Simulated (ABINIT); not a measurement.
## A GW chain in ABINIT: AlAs (F-43m)

How does a plane-wave GW calculation on AlAs (F-43m) run from the first input to the gap?

Main program and level: ABINIT 10.8.3; PBE and many-body steps on it, plane waves.

**What was measured.**

- Gap 3.018 eV: lowest direct gap at Gamma; earlier measurement quoted from literature, technique not stated; 300 K; bulk crystal (pure AlAs, literature value used as model input) (quoted in “Simultaneous Measurement of Mid-Infrared Refractive Indices in Thin-Film Heterostructures: Methodology and Results for GaAs/AlGaAs”, 2023, arxiv:2301.08293).

**1. The structure**

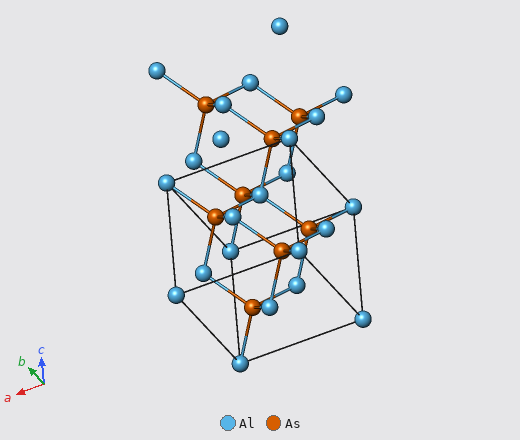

The starting structure, seen from a free direction (aluminium blue, arsenic orange). 1×1×2 cells are drawn. This picture shows the conventional cell, with its axes. Bonds to atoms that aren't drawn are left out. Some periodic images of atoms are drawn too.

The cell and positions come from the Crystallography Open Database and are kept as given unless a step says otherwise.

**2. Ground state**

This step: ABINIT 10.8.3; DFT, PBE, plane waves, norm-conserving pseudopotentials.

The ground-state density comes first.

Contents of run.abi:

```
acell 3*1.0 Angstrom
rprim 
  0.000000000000 2.830400000000 2.830400000000
  2.830400000000 0.000000000000 2.830400000000
  2.830400000000 2.830400000000 -0.000000000000
ntypat 2
znucl 13 33
natom 2
typat 1 2
xred 
  0.000000000000 0.000000000000 0.000000000000
  0.250000000000 0.250000000000 0.250000000000
pp_dirpath "pseudos"
pseudos "Al.upf, As.upf"
ecut 44
ngkpt 6 6 6
nshiftk 1
shiftk 0 0 0
kptopt 1
chksymbreak 0
nband 18
occopt 1
tolvrs 1e-10
nstep 60
prtwf 0
optforces 0
optstress 0
indata_prefix "in"
outdata_prefix "out"
tmpdata_prefix "tmp"
```

Launch:

```console
> OMP_NUM_THREADS=1 mpirun -n 4 abinit run.abi > log
```

Numbers of over 12 decimals in the logs are rounded to 6 here.

The log of the run:

```text
.Version 10.8.3 of ABINIT. v10.8.2 released Aug 2026.

 Symmetries : space group F-4 3 m (#216); Bravais cF (face-center cubic)
================================================================================
 Values of the parameters that define the memory need of the present run
     intxc =       0    ionmov =       0      iscf =       7    lmnmax =       6
     lnmax =       6     mgfft =      48  mpssoang =       3    mqgrid =    3001
     natom =       2  nloc_mem =       1    nspden =       1   nspinor =       1
    nsppol =       1      nsym =      24    n1xccc =    2501    ntypat =       2
    occopt =       1   xclevel =       2
-    mband =          18        mffmem =           1         mkmem =           4
       mpw =        4285          nfft =      110592          nkpt =          16
================================================================================
  Rough estimation (10% accuracy) of disk space for files :
================================================================================

--------------------------------------------------------------------------------
------------- Echo of variables that govern the present computation ------------
--------------------------------------------------------------------------------
 -outvars: echo values of preprocessed input variables --------
            acell      1.8897261259E+00  1.8897261259E+00  1.8897261259E+00 Bohr

      chksymbreak           0
             ecut      4.40000000E+01 Hartree
-          fftalg         312

              ixc     -101130
              kpt      0.00000000E+00  0.00000000E+00  0.00000000E+00
                       1.66666667E-01  0.00000000E+00  0.00000000E+00
                       3.33333333E-01  0.00000000E+00  0.00000000E+00
                       5.00000000E-01  0.00000000E+00  0.00000000E+00
                       1.66666667E-01  1.66666667E-01  0.00000000E+00
                       3.33333333E-01  1.66666667E-01  0.00000000E+00
                       5.00000000E-01  1.66666667E-01  0.00000000E+00
                      -3.33333333E-01  1.66666667E-01  0.00000000E+00
                      -1.66666667E-01  1.66666667E-01  0.00000000E+00
   [... 5 further rows ...]
                      -3.33333333E-01  3.33333333E-01  1.66666667E-01
                      -3.33333333E-01  5.00000000E-01  1.66666667E-01
         kptrlatt        6    0    0      0    6    0      0    0    6
          kptrlen      4.53850618E+01
P           mkmem           4
            natom           2
            nband          18
            ngfft          48      48      48
             nkpt          16
            nstep          60
             nsym          24
           ntypat           2
              occ      2.000000  2.000000  2.000000  2.000000  2.000000  2.000000
                       2.000000  2.000000  2.000000  2.000000  2.000000  2.000000
                       2.000000  0.000000  0.000000  0.000000  0.000000  0.000000
        optforces           0
        optstress           0
            prtwf           0
            rprim      0.0000000000E+00  2.8304000000E+00  2.8304000000E+00
[...]
spgroup         216

           tolvrs      1.00000000E-10

             xred      0.0000000000E+00  0.0000000000E+00  0.0000000000E+00
[...]
znucl       13.00000   33.00000

================================================================================

 chkinp: Checking input parameters for consistency.

================================================================================
== DATASET  1 ==================================================================
-   mpi_nproc: 4, omp_nthreads: 1 (-1 if OMP is not activated)

--- !DatasetInfo
iteration_state: {dtset: 1, }
dimensions: {natom: 2, nkpt: 16, mband: 18, nsppol: 1, nspinor: 1, nspden: 1, mpw: 4285, }
cutoff_energies: {ecut:  44.0, pawecutdg:  -1.0, }
electrons: {nelect:   2.60000000E+01, charge:   0.00000000E+00, occopt:   1.00000000E+00, tsmear:   1.00000000E-02, }

 Real(R)+Recip(G) space primitive vectors, cartesian coordinates (Bohr,Bohr^-1):
 R(1)=  0.0000000  5.3486808  5.3486808  G(1)= -0.0934810  0.0934810  0.0934810
 R(2)=  5.3486808  0.0000000  5.3486808  G(2)=  0.0934810 -0.0934810  0.0934810
 R(3)=  5.3486808  5.3486808  0.0000000  G(3)=  0.0934810  0.0934810 -0.0934810
 Unit cell volume ucvol=  3.0603426E+02 bohr^3
 Angles (23,13,12)=  6.00000000E+01  6.00000000E+01  6.00000000E+01 degrees

 getcut: wavevector=  0.0000  0.0000  0.0000  ngfft=  48  48  48
         ecut(hartree)=     44.000   => boxcut(ratio)=   2.12514

--- Pseudopotential description ------------------------------------------------
- Al Generated using ONCVPSP code by D. R. Hamann
- 13.00000   3.00000  171031                  znucl, zion, pspdat
12 -101130 2 -1 1876                          pspcod,pspxc,lmax,lloc,mmax
     nproj     2     2     2
  pspatm : epsatm=    4.08140545
         --- l  ekb(1:nproj) -->
[...]
pspatm: atomic psp has been read  and splines computed

- As Generated using ONCVPSP code by D. R. Hamann
- 33.00000  23.00000  171031                  znucl, zion, pspdat
12 -101130 2 -1 1358                          pspcod,pspxc,lmax,lloc,mmax
     nproj     2     2     2
  pspatm : epsatm=   24.77333152
         --- l  ekb(1:nproj) -->
[...]
2  -10.105298   -4.355719
 pspatm: atomic psp has been read  and splines computed

   7.50223161E+02                                ecore*ucvol(ha*bohr**3)
--------------------------------------------------------------------------------

_setup2: Arith. and geom. avg. npw (full set) are    4268.069    4268.053

================================================================================

--- !BeginCycle
iteration_state: {dtset: 1, }
solver: {iscf: 7, nstep: 60, nline: 4, wfoptalg: 0, }
tolerances: {tolvrs: 1.00E-10, }

     iter   Etot(hartree)      deltaE(h)  residm     vres2
 ETOT  1  -305.83792721501    -3.058E+02 1.781E+00 1.091E+02
 ETOT  2  -307.54063345105    -1.703E+00 3.846E-02 4.777E+02
 ETOT  3  -307.58820697010    -4.757E-02 4.514E-03 1.198E+02
 ETOT  4  -307.60267746500    -1.447E-02 1.983E-03 7.179E-01
 ETOT  5  -307.60278660411    -1.091E-04 4.623E-04 1.376E-01
 ETOT  6  -307.60279977129    -1.317E-05 2.051E-04 3.428E-03
 ETOT  7  -307.60280014117    -3.699E-07 3.074E-04 2.423E-05
 ETOT  8  -307.60280014182    -6.482E-10 1.383E-04 1.331E-06
 ETOT  9  -307.60280014193    -1.093E-10 4.750E-04 1.362E-08
 ETOT 10  -307.60280014195    -1.813E-11 2.105E-04 4.006E-10
 ETOT 11  -307.60280014190     5.230E-11 5.717E-04 1.416E-11

 At SCF step   11       vres2   =  1.42E-11 < tolvrs=  1.00E-10 =>converged.

--- !ResultsGS
iteration_state: {dtset: 1, }
comment   : Summary of ground state results
lattice_vectors:
- [  0.0000000,   5.3486808,   5.3486808, ]
- [  5.3486808,   0.0000000,   5.3486808, ]
- [  5.3486808,   5.3486808,  -0.0000000, ]
lattice_lengths: [   7.56418,    7.56418,    7.56418, ]
lattice_angles: [ 60.000,  60.000,  60.000, ] # degrees, (23, 13, 12)
lattice_volume:   3.0603426E+02
convergence: {deltae:  5.230E-11, res2:  1.416E-11, residm:  5.717E-04, diffor:  0.000E+00, }
etotal    :  -3.07602800E+02
entropy   :   0.00000000E+00
fermie    :   1.62937956E-01
cartesian_stress_tensor: null
pressure_GPa: null
xred      :
- [  0.0000E+00,   0.0000E+00,   0.0000E+00, Al]
- [  2.5000E-01,   2.5000E-01,   2.5000E-01, As]
cartesian_forces: null
force_length_stats: {min: null, max: null, mean: null, }

 Integrated electronic density in atomic spheres:
 ------------------------------------------------
 Atom  Sphere_radius  Integrated_density
    1        2.00000          0.89324871
    2        2.00000         20.42847242
================================================================================

 ----iterations are completed or convergence reached----

 Mean square residual over all n,k,spin=   19.976E-07; max=  57.169E-05
 reduced coordinates (array xred) for    2 atoms
       0.000000000000      0.000000000000      0.000000000000
       0.250000000000      0.250000000000      0.250000000000
 rms dE/dt=  0.0000E+00; max dE/dt=  0.0000E+00; dE/dt below (all hartree)
    1       0.000000000000      0.000000000000      0.000000000000
    2       0.000000000000      0.000000000000      0.000000000000

 cartesian coordinates (angstrom) at end:
    1      0.000000     0.000000     0.000000
    2      1.415200     1.415200     1.415200
 length scales=  1.889726125908  1.889726125908  1.889726125908 bohr
              =  1.000000000000  1.000000000000  1.000000000000 angstroms
 prteigrs : about to open file out_EIG
 Fermi (or HOMO) energy (hartree) =   0.16294   Average Vxc (hartree)=  -0.34175
 Eigenvalues (hartree) for nkpt=  16  k points:
 kpt#   1, nband= 18, wtk=  0.00463, kpt=  0.0000  0.0000  0.0000 (reduced coord)
  -6.60227   -4.52014   -4.52014   -4.52014   -1.10161   -1.10161   -1.10161   -1.10116
  -1.10116   -0.27342    0.16294    0.16294    0.16294    0.23806    0.32071    0.32071
   0.32071    0.49221
 prteigrs : prtvol=0 or 1, do not print more k-points.

--- !EnergyTerms
iteration_state     : {dtset: 1, }
comment             : Components of total free energy in Hartree
kinetic             :  1.37119837832260E+02
hartree             :  1.42563149355410E+02
xc                  : -2.87496217684736E+01
Ewald energy        : -1.20465356001332E+02
psp_core            :  2.45143523140035E+00
local_psp           : -3.63462351889630E+02
non_local_psp       : -7.70598929015318E+01
total_energy        : -3.07602800141897E+02
total_energy_eV     : -8.37029860500645E+03
band_energy         : -5.14080203324395E+01

== END DATASET(S) ==============================================================
================================================================================

 -outvars: echo values of variables after computation  --------
           etotal     -3.0760280014E+02
            nband          18
             nkpt          16
          spgroup         216
 [... the other variables as echoed above ...]

 Calculation completed.
```

The job ended after 11 s (4 MPI ranks of Arm Neoverse V2, shared host; peak memory 0.34 GiB; 43 s of CPU time).

Numbers from this step:

```yaml
total_energy: -8370.2986 eV
gap: 1.436 eV
k_of_the_valence_top: 0, 0, 0
k_of_the_conduction_bottom: 0.5, 0.5, 0
least_direct_gap: 2.044 eV
```

The gap is indirect, with the least direct gap 0.61 eV higher.

(Part 1 of 3 ends here.)

[Paths, hosts, dates, memory and timing lines, banners, echoed tables and standing remarks are left out of the program output.]

[Logs are printed without paths, hosts, clocks, repeated set-up lines and the standing remarks that a program may print on its own settings, such as how far it seeks lower states.]

[Runs of the session that timed out or met a known fault of the program may be left out.]

[Hosts, paths, dates, database ids (printed as entryN), source tags and the programs' standing remarks are cut or masked in the printed files.]

[G0W0 gaps are taken among the corrected bands and points alone; a level outside them can change the order at an edge.]

[Where the unnamed code stands beside ABINIT at settings called matched, ABINIT's density can come from a denser mesh and the files from another edition; pairs whose starting gaps differed by over 0.03 eV were left out, so agreement reads better than it is.]
